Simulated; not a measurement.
# V_P (site 1) (−1) in a 24-atom cell of CdP2 (Pna2_1), part 2 of 2

How does the lattice of CdP2 (Pna2_1) respond to V_P (site 1) at charge −1, and which states lie at the filling edge? The model is a cell of 24 host atoms with 1 P taken out.

Plane-wave PAW DFT, LDA; relaxation and single points of a defect supercell at fixed charge in a uniform background.

So far: The starting structure; Geometry, LDA.

### 2. Geometry, LDA (continued)

Level of this step: plane-wave PAW DFT, LDA; relaxation of all atoms of a defect supercell at fixed charge in a uniform background; PAW set soft_1.

The steps of the relaxation:

| step | energy less that of the first step (eV) | largest force component (eV/Å) |
| --- | --- | --- |
| 1 | 0.0000 | 1.0429 |
| 2 | -0.5025 | 0.4135 |
| 3 | -0.6162 | 0.0976 |
| 4 | -0.6347 | 0.0692 |
| 5 | -0.6554 | 0.0624 |
| 6 | -0.6692 | 0.0886 |
| 7 | -0.6846 | 0.1335 |
| 8 | -0.6903 | 0.1670 |
| 9 | -0.7005 | 0.0966 |
| 10 | -0.6983 | 0.1806 |
| 11 | -0.7046 | 0.0179 |

Relaxation step 10 was tried and not accepted.

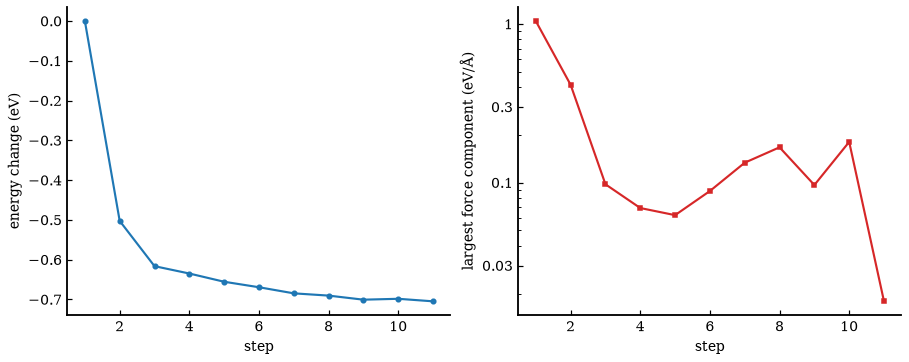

Energy and largest force along the relaxation.

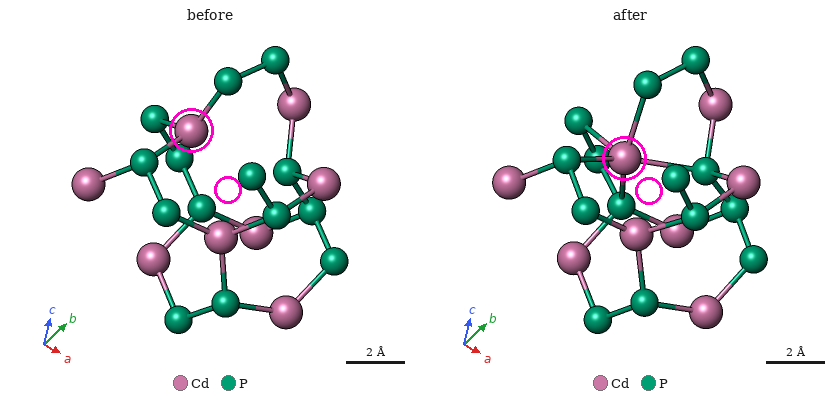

Before and after: the atoms that start within 5 Å of the centre. Cd7, which moves most, is ringed if it is among them. A ring with no atom in it marks the empty centre.

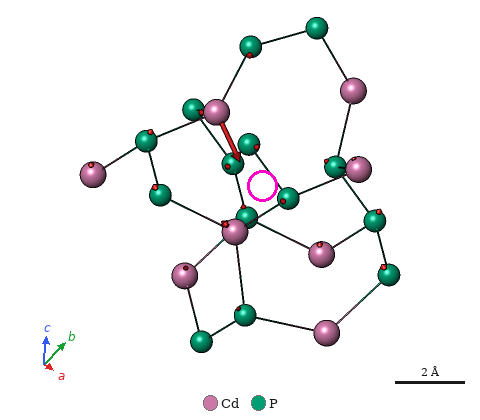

Displacements in the relaxation from the typed sites near the centre, exaggerated, the mean shift taken out; the longest in the cell stands for 1.06 Å. A ring marks the centre wherever it is empty.

The atoms that moved most (Å, from the sites as typed, ahead of the random displacement, the mean shift of all atoms taken out):

| atom | dx | dy | dz | length |
| --- | --- | --- | --- | --- |
| Cd7 | -0.744 | -0.319 | 0.686 | 1.061 |
| Cd6 | 0.056 | -0.011 | -0.220 | 0.227 |
| P19 | 0.087 | 0.138 | -0.050 | 0.170 |
| P22 | -0.121 | -0.098 | -0.024 | 0.158 |
| P13 | 0.136 | 0.053 | 0.040 | 0.151 |
| P15 | 0.114 | 0.071 | 0.046 | 0.142 |
| P17 | 0.006 | 0.029 | 0.130 | 0.134 |
| P18 | 0.102 | 0.046 | -0.066 | 0.130 |

The relaxed structure:

```xyz
23
Lattice="0.0000 5.3301 5.1076 9.7600 0.0000 5.1076 9.7600 5.3301 0.0000" Properties=species:S:1:pos:R:3 pbc="T T T"
Cd    3.4229    2.1546    1.2823
Cd   13.1190    7.4520    6.3291
Cd    6.4222    3.1574    3.7720
Cd   16.1594    8.5734    8.8960
Cd   18.1295    5.9629    6.3591
Cd    8.3340    5.8616    6.1478
Cd   10.5090    4.4844    4.5000
Cd    1.5470    4.8112    3.7574
P     4.9167    1.1661    3.0636
P    14.7549    6.5846    8.1105
P    14.6035    4.1302    5.5871
P     4.8323    4.0974    5.5453
P     9.9614    6.8270    3.0858
P     9.7725    6.7118    8.0686
P     9.8197    9.3021    5.6455
P    10.9813    3.0634    7.0776
P    10.9637    8.3595    7.2945
P     8.6757    2.3914    4.5450
P     8.6604    7.8135    4.5608
P     6.1420    5.0282    2.0315
P     6.1067    5.0096    7.0866
P    13.3325    5.5668    4.5863
P     3.7406    5.6958    4.5814
```

The largest force component ends at 0.0179 eV/Å, within the tolerance of 0.02 eV/Å. The energy fell by 0.70 eV, counted from the randomly displaced start.

The atoms nearest to the centre after the run:

```csv
atom,distance (Å)
Cd7,1.490
P18,2.103
P16,2.123
Cd6,2.457
P13,3.539
Cd5,3.602
P14,3.645
P17,3.743
Cd8,3.751
```

### 3. Levels and charges at this geometry

This run also reports how far each state near the gap is spread, and the spin density at the nuclei.

qm1_M2.point/input.yaml reads:

```yaml
crystal:
  checkpoint: "../qm1_M2.relax.run"
  host: checkpoint
total_charge: -1
basis:
  ecutwfc: 420
  xc_grid: 2
hamiltonian:
  xc: lda
  pseudopotentials: { kind: paw, paw: { folder: soft_1 }, xc_functional: pbe }
kpoints:
  mp_grid: { grid: [2, 2, 2], shift: [0.5, 0.5, 0.5] }
magnetization:
  spin_polarized: true
  initial_magnetization: 2
  spin_locking: { lock_magnetization: hard }
scf:
  occupations: { method: fixed }
  max_iter: 80
output:
  forces: true
  eigenvalues: true
  charged_corrections:
    epsilon: [9.62, 10.11, 10.42]
    static_epsilon: [11.36, 12.08, 11.43]
    defect_position: [0.416733, 0.680085, 0.313739]
  eigenstates: { localisation: true }
  populations: true
  efg: {}
checkpoint:
  write: "../qm1_M2.point.run"
  compress: false
  write_wavefunctions: false
  write_every: 100000
```

Launch:

```console
> dft run input.yaml --threads 8 --pin off --max-ram 15073MiB --backend cpu --events-out ev --progress --plain --runs-dir out
```

Numbers of over 12 decimals in the logs are rounded to 6 here.

The log of the run:

```text
[...]
crystal.checkpoint: the structure is that of <dir>, a `relax` run, at its step 11: its result, under lda at a charge of -1 e; 23 atoms read, 0 with a starting moment; no density is read with it (checkpoint.read); crystal.structure_sha256 for this input is
Cd: output.efg is read without spin–orbit coupling, which moves field gradients at and beside such atoms by some per cent and up to a factor of two; PAW files take it under magnetization.noncollinear and magnetization.spin_orbit
[...]
Crystal: 23 atoms, lattice volume = 531.409 Å³
Basis set: ecut = 420 eV, 10433 PW (Γ), exchange–correlation on 100×150×150 points (8 copies of the dense FFT grid, shifted against one another)
Bands: 143, of which v1, the nominal top of the filled ones, is band 118 counted from 1 (117 counted from 0)
Symmetry: 1 space group operations
[...]
k-points: 4 of 8 (time reversal used)
[...]
Starting moments: Σ|m| = 2 μB on 23 of 23 sites
[...]
SCF iter   1: F=—  HF=-75833.052645 eV  |F-HF|=—  |Δ(HF+E_count)|=         —  Δρ=2.97e-2 (↑2.97e-2 ↓2.57e-2)  dr2=2.63e1  dr2_m=6.65e-2  M=2.000 μB ∫|m|=2.000 μB  β_m=0.30  ethr=3.10e-3  ⟨swp⟩=6.0  Hψ=4256  notcnv=0  defer=167
[...]
SCF iter  10: F=-75824.980477 eV  HF=-75824.980477 eV  |F-HF|=3.75e-9  |Δ(HF+E_count)|=   3.77e-9  Δρ=9.74e-7 (↑9.74e-7 ↓9.62e-7)  dr2=4.29e-8  dr2_m=2.66e-11  M=2.000 μB ∫|m|=2.004 μB  ethr=4.24e-11  ⟨swp⟩=19.0  Hψ=7298  notcnv=0
SCF 1 converged in 10 iterations: F = -75824.980477 eV  dr2 = 4.29e-8
[...]
SCF converged after 10 iterations
[...]
Magnetization: 2.0000 μB (119.0000 up, 117.0000 down)
Absolute magnetization: 2.0059 μB (∫|ρ↑−ρ↓|, with the PAW one-centre terms)
[...]
Per-site moments (μB) at R_I (Å): [(0.015711, 1.022624), (0.00768325, 1.043624), (0.014077, 1.032268), [... 20 left out ...]
Free energy (F): -75824.980477 eV
[...]
Internal energy: -75824.980477 eV  (E = F + TS)
E sigma→0 (E₀):  -75824.980477 eV
Fermi energy:    7.924895 (↑ 8.333812, ↓ 7.202462) eV
[...]
--- Forces (eV/Å), atoms counted from 1 ---
  atom   1  Cd    -0.00625726    -0.00016799    -0.00377036
  atom   2  Cd     0.00017686    -0.00918530    -0.00342062
  atom   3  Cd     0.00506857    -0.00598188     0.00206457
  [... 1 atom left out ...]
  atom   5  Cd     0.00308788     0.01177317     0.00667792
  atom   6  Cd     0.01360687     0.00094853    -0.00739507
  atom   7  Cd    -0.00017232     0.00338914     0.00252516
  atom   8  Cd    -0.00814674    -0.00655329    -0.00532773
  [... 4 atoms left out ...]
  atom  13  P     -0.00308308    -0.00012182     0.00168666
  atom  14  P     -0.00643512     0.00150084    -0.01348627
  [... 1 atom left out ...]
  atom  16  P     -0.01097082    -0.00741277     0.01112501
  atom  17  P     -0.00398961     0.00113075     0.00293074
  atom  18  P     -0.00900714     0.00427388    -0.00510220
  [... 5 atoms left out ...]
  max |Σ_I F_I| component: 1.07e-5 eV/Å
--- PAW observables at the nuclei: V_zz in 10²¹ V/m², potentials from the cell's mean, atoms counted from 1 ---
  [... 4 lines on atoms farther from the defect left out ...]
  atom   3  Cd V_zz =    -7.645952   η = 0.6375   by run symmetry: allowed
            electrostatic potential = -7704.086860 V   contact ρ = 1088973.644870 e/Å³   contact ρ_s (e/Å³): all electrons +0.370326, valence +0.387703
  [... 2 lines on atoms farther from the defect left out ...]
  atom   5  Cd V_zz =    +5.085478   η = 0.8415   by run symmetry: allowed
[...]
atom   6  Cd V_zz =   +10.521003   η = 0.4333   by run symmetry: allowed
[...]
atom   7  Cd V_zz =    +6.189399   η = 0.3452   by run symmetry: allowed
[...]
atom   8  Cd V_zz =    -4.389517   η = 0.3271   by run symmetry: allowed
[...]
atom  13  P  V_zz =    -6.264543   η = 0.8943   by run symmetry: allowed
[...]
atom  14  P  V_zz =    -6.907310   η = 0.7471   by run symmetry: allowed
[...]
atom  16  P  V_zz =    -5.393742   η = 0.8372   by run symmetry: allowed
[...]
atom  17  P  V_zz =    -6.539789   η = 0.9266   by run symmetry: allowed
[...]
atom  18  P  V_zz =    -5.112964   η = 0.9717   by run symmetry: allowed
[...]
F Makov-Payne    = n/a  (the rows are of the electrons' constant alone; dft place-levels tells what screens the charge)
[...]
--- Band table (eV; the first three rows and the last of 8) ---
[...]
[... further k-points left out ...]
--- Löwdin populations: 23 sites ---
  site symbol       q [e]    m [muB]
     0     Cd     18.7988     0.0084
     1     Cd     18.8267     0.0071
     2     Cd     18.8371     0.0069
  [... 1 atom left out ...]
     4     Cd     18.8239     0.0143
     5     Cd     18.9791     0.1042
     6     Cd     19.0551     0.1213
     7     Cd     18.8086     0.0104
  [... 4 atoms left out ...]
    12      P      5.3701     0.1303
    13      P      5.4301     0.0948
  [... 1 atom left out ...]
    15      P      5.7517     0.3373
    16      P      5.4161     0.0762
    17      P      5.7691     0.3236
  [... 5 atoms left out ...]
  spilling = 0.012159 (of n_electrons = 236.000000)
```

Wall time 19 s (8 threads of Arm Neoverse V2, shared host); peak memory 2.7 GiB; 2.4 min of CPU time.

States next to the filling edge at the first k-point, on the run's own zero (eigenstates.tsv). The participation number counts the atoms that a state is spread over, of 23; bands count from 0.

```
spin  band  energy (eV)  occupation  participation  largest share on  share
down   111        6.216        1.00           15.6               P22   0.11
down   112        6.375        1.00           19.3               P23   0.09
down   113        6.710        1.00           18.1               P11   0.10
down   114        6.872        1.00           18.3               P10   0.09
down   115        7.063        1.00           18.8               P17   0.10
down   116        7.202        1.00           15.7               P18   0.14
down   117        7.616        0.00           12.6               P18   0.18
down   118        8.526        0.00           13.2               Cd6   0.19
down   119        9.021        0.00           20.4               P23   0.08
down   120        9.193        0.00           20.1               Cd7   0.08
down   121        9.303        0.00           20.3               P17   0.08
  up   113        6.640        1.00           18.1               P11   0.09
  up   114        6.810        1.00           18.7               P10   0.09
  up   115        6.986        1.00           18.8               P15   0.09
  up   116        7.116        1.00           15.9               P18   0.14
  up   117        7.420        1.00           13.7               P18   0.17
  up   118        8.334        1.00           12.0               Cd6   0.20
  up   119        8.946        0.00           20.7               P23   0.07
  up   120        9.111        0.00           19.5               Cd7   0.09
  up   121        9.243        0.00           20.7               P17   0.07
  up   122        9.412        0.00           20.3               P11   0.07
  up   123        9.496        0.00           19.6               Cd2   0.09
```

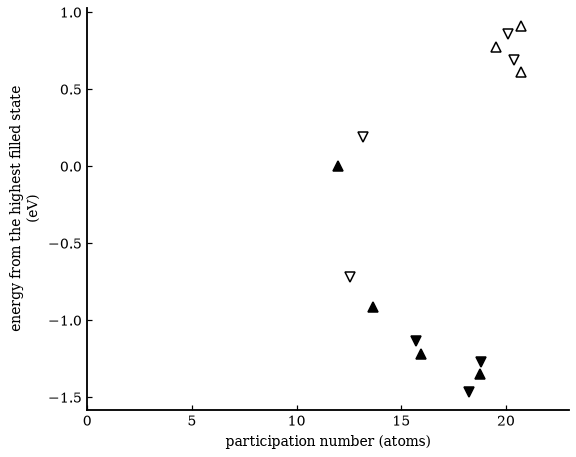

States next to the filling edge at the first k-point: energy against spread. Filled marks are occupied, open marks empty; triangles up and down are the spins.

Under LDA at the first k-point of a 2×2×2 shifted mesh, the highest filled state is spin up, spread over 12 of 23 atoms, and the lowest empty one, 0.72 eV below it, is spin down, spread over 13 of 23 atoms.

Valence electrons by atom (Löwdin), nearest atoms first, with the excess over far atoms of the same element, which can also hold differences between inequivalent host sites (the log counts sites from 0):

| atom | distance from the centre (Å) | electrons | excess |
| --- | --- | --- | --- |
| Cd7 | 1.49 | 19.055 | 0.237 |
| P18 | 2.10 | 5.769 | 0.324 |
| P16 | 2.12 | 5.752 | 0.306 |
| Cd6 | 2.46 | 18.979 | 0.161 |
| P13 | 3.54 | 5.370 | -0.075 |
| Cd5 | 3.60 | 18.824 | 0.005 |
| P14 | 3.65 | 5.430 | -0.015 |
| P17 | 3.74 | 5.416 | -0.029 |

The largest moments in the atoms' spheres: P18 0.14, P16 0.14, Cd7 0.08, P13 0.06, Cd6 0.05, P9 0.05 μB.

Isotropic hyperfine couplings from the contact spin densities (Fermi contact term with core polarisation, no dipolar part), the largest:

| atom | isotope | distance from the centre (Å) | contact spin density (e/Å³) | A (MHz) |
| --- | --- | --- | --- | --- |
| Cd7 | 111Cd | 1.49 | 10.6 | -748.0 |
| Cd6 | 111Cd | 2.46 | 7.94 | -560.5 |
| P18 | 31P | 2.10 | 1.65 | 221.7 |
| P13 | 31P | 3.54 | 1.29 | 173.3 |
| P16 | 31P | 2.12 | 0.975 | 130.9 |
| P22 | 31P | 4.13 | 0.795 | 106.7 |
| Cd5 | 111Cd | 3.60 | 1.37 | -96.8 |
| P21 | 31P | 4.04 | 0.720 | 96.7 |
| P9 | 31P | 6.02 | 0.522 | 70.0 |
| P14 | 31P | 3.65 | 0.397 | 53.2 |

### 4. A series in cutoff

qm1_M2.s0/input.yaml, as its differences from qm1_M2.point/input.yaml of step 3:

```diff
@@ -5,3 +5,3 @@
 basis:
-  ecutwfc: 420
+  ecutwfc: 200
   xc_grid: 2
@@ -26,7 +26,4 @@
     defect_position: [0.416733, 0.680085, 0.313739]
-  eigenstates: { localisation: true }
-  populations: true
-  efg: {}
 checkpoint:
-  write: "../qm1_M2.point.run"
+  write: "../qm1_M2.s0.run"
   compress: false
```

Single points on the same structure, on Arm Neoverse V2, shared host:

| setting | threads | energy less the last (eV) | largest force (eV/Å) | SCF cycles | time | peak memory (GiB) |
| --- | --- | --- | --- | --- | --- | --- |
| 200 | 8 | 70.8138 | 0.172 | 10 | 5.7 s | 1.1 |
| 300 | 8 | 0.9733 | 0.029 | 10 | 11 s | 1.8 |
| 460 | 8 | 0.0145 | 0.018 | 10 | 20 s | 3.1 |
| 600 | 8 | 0.0045 | 0.018 | 10 | 29 s | 4.3 |
| 700 | 8 | 0.0008 | 0.018 | 10 | 34 s | 5.3 |
| 800 | 8 | 0.0000 | 0.018 | 10 | 42 s | 6.4 |

From the caveats of place-levels on the LDA run of this state at a 2×2×2 shifted mesh, each cut to its opening words:

- charge −1 (2 μB): it parts from the run at its places by a charge that spreads by about 1.8 Å along one vector (1.2 Å or more is wide), by its potential at epsilon [9.62, 10.11, [...]
- charge −1 (2 μB): its moments are held at its close (magnetization.spin_locking), by a field of 0.362 eV a Bohr magneton, and its energy and levels are of the state that this [...]

### 5. What came out

* charge: −1
* total moment: 2.00 μB, locked in the input
* energy over the lowest state of this charge, uncorrected: 0.74 eV
* energy gained in the first finished relaxation of this state as set up: 0.70 eV, from the randomly displaced start
* largest displacement from the ideal sites: 1.06 Å
* atoms nearest to the centre: Cd 1.49, P 2.10, P 2.12, Cd 2.46, P 3.54, Cd 3.60, P 3.65 Å
* correction by place-levels, image charge and alignment (LDA): 0.58 eV
* highest filled state at the first k-point: spin up, spread over 12 of 23 atoms
* lowest empty state at the first k-point: 0.72 eV below it, spin down, spread over 13 of 23 atoms
* largest contact hyperfine coupling: -748 MHz (111Cd, Cd7)

**Reading.** At charge −1 the cell relaxes by 0.70 eV from its start (a figure that depends in part on that start) in its first finished relaxation; after the last one (LDA) atoms stand up to 1.06 Å from the ideal sites; at the first k-point the highest filled state is spread over 12 of 23 atoms and the lowest empty one lies 0.72 eV below it. place-levels (LDA) holds charge −1 at 0 μB (lowest) and 2 μB (0.77 eV over the lowest), and puts (0/−1) at 0.63 eV above the valence top, with a gap of 1.31 eV. Another run of this charge, with another spin or start, lies 0.74 eV lower under LDA at a 2×2×2 shifted mesh, so this is not the ground state. The energy fell by 0.705 eV from the randomly displaced start; against the sites as typed, Cd7 ends farthest off, by 1.06 Å, once the mean shift is taken out. Keep in mind: the images are only 7.4 Å apart; LDA makes the gap too small and tends to spread out bound carriers; spin–orbit coupling, which can matter with heavy atoms, is left out.

[Logs are printed without paths, hosts, clocks, repeated set-up lines and the standing remarks that a program may print on its own settings, such as how far it seeks lower states.]

[Hosts, paths, dates, database ids (printed as entryN), source tags and the programs' standing remarks are cut or masked in the printed files.]

[A defect's name tells the site on which it was built; relaxed atoms can leave that site.]

[For some hosts the program warned that the k-mesh of the response run may be too coarse for force constants and the static dielectric constant; such warnings are not shown here.]
